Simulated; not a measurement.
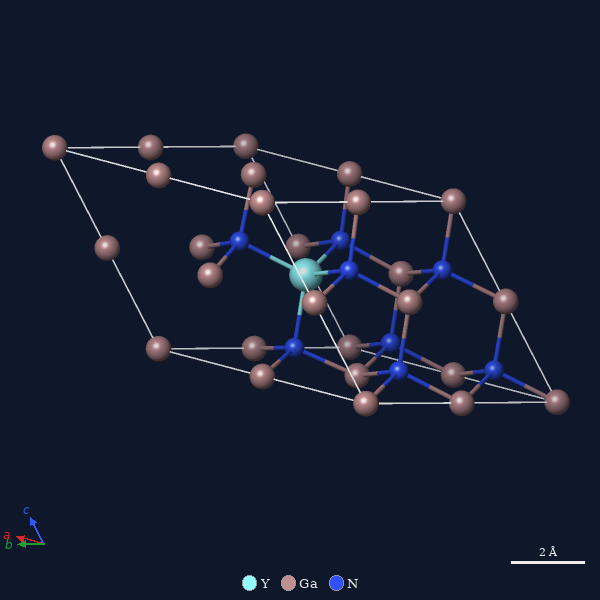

Crystal structure, ball-and-stick style, seen from a general direction. The frame is the supercell; atoms at its boundary are shown with their periodic copies. The host is GaN, in a cell of 16 sites, and the cell is neutral.

**Where does the cell differ from the host, and how?**

Yttrium on a gallium site (a substitutional impurity). It is bonded to four N in a tetrahedral arrangement at about 2.1 Å.

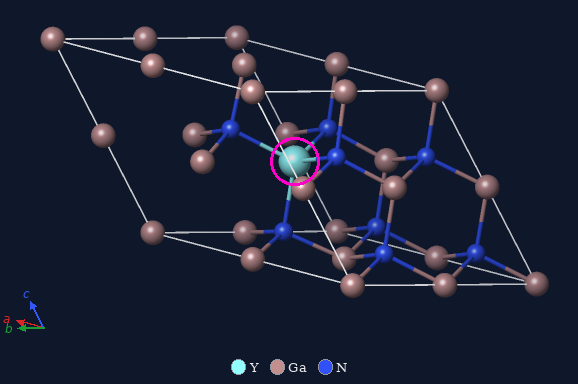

The same cell with a ring at the defect's site.

The atoms were relaxed in the host's cell with DFT PBE, scalar-relativistic, plane waves, PAW.

Time and hardware: the PBE relaxation behind this (16 atoms in its input) took 3.2 s (wall time) on 4 threads of AMD EPYC 7B13 (Zen 3), with a peak memory of 0.48 GiB. The machine was shared with other jobs. The program was a development build.
